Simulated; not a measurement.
# From density of states to photoemission: Cu₃Au

Auricupride (Cu₃Au), cubic, space group Pm3̄m (No. 221); a = 3.740 Å. Computed with PBEsol (a plane-wave cutoff of 420 eV and 10 × 10 × 10 k-points); the density of states was taken on 16 × 16 × 16 k-points. Each shell's density of states is weighted with its atomic cross section and its angular factor (unpolarised light, analyser at 90°) and broadened (Gaussian of 0.35 eV, Lorentzian of 0.2 eV).

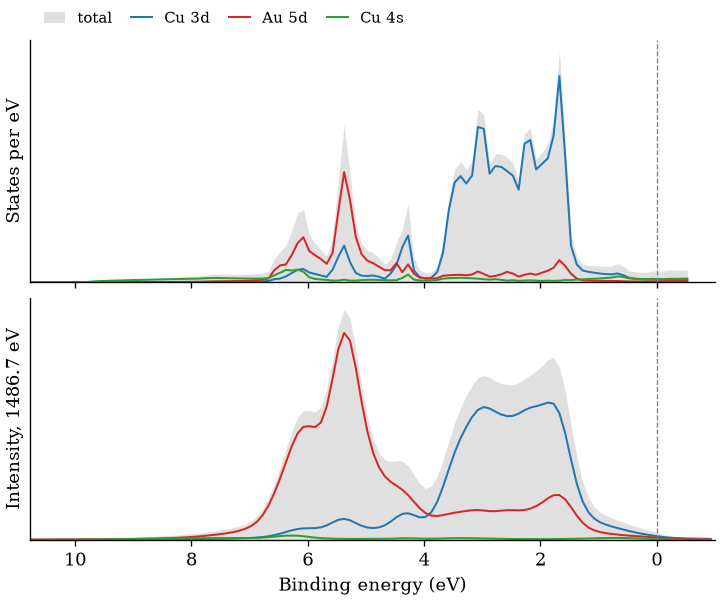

Of the filled states in the plot 22 % are Au 5d, but they give 50 % of the intensity that these states yield at 1486.7 eV, since their cross section per electron is the larger one. In the plot the spectrum peaks at 1.8 eV (Cu 3d, 75 %), 3.0 eV (Cu 3d, 81 %) and 5.4 eV (Au 5d, 90 %).

Kohn–Sham levels stand in for ionisation energies here, which is an approximation. PBEsol puts filled localised shells such as Au 5d too close to the Fermi level. Spin–orbit coupling is left out; it splits the Au 5d level in two, over 1 eV apart.

The run (SCF, bands and DOS, PBEsol, Cu3Au, 4 atoms, k-mesh 10×10×10, cutoff 420 eV, dense mesh 16×16×16) took 20 s on 2 threads of Arm Neoverse V1, shared host.
